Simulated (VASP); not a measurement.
# V₄GeS₈: which moments are parallel?

V₄GeS₈, orthorhombic, space group Imm2 (No. 44). Collinear spins, PBE+U in VASP. Red arrows stand for moments up, blue ones for moments down; the arrows' direction in space is only a way to draw them. Other atoms are drawn small. Thin lines mark a cell that repeats in the calculation.

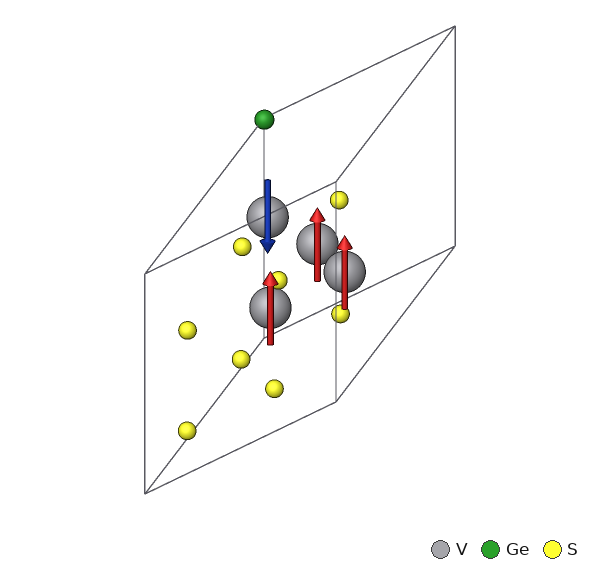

The V atoms carry 1.58 to 1.90 μB each, as VASP attributes them to the atoms. Weaker moments, up to 0.13 μB on S, have no arrow. The moments don't cancel: 2.42 μB remain in this cell. Whether this order is the lowest in energy takes runs of other orders to tell.

Run time: 18 min on 4 MPI ranks of AMD EPYC 7R43 (Zen 3), shared host (VASP, SCF, PBE+U, spin-polarised, V4GeS8, 13 atoms, k-mesh 6×6×6, cutoff 380 eV).
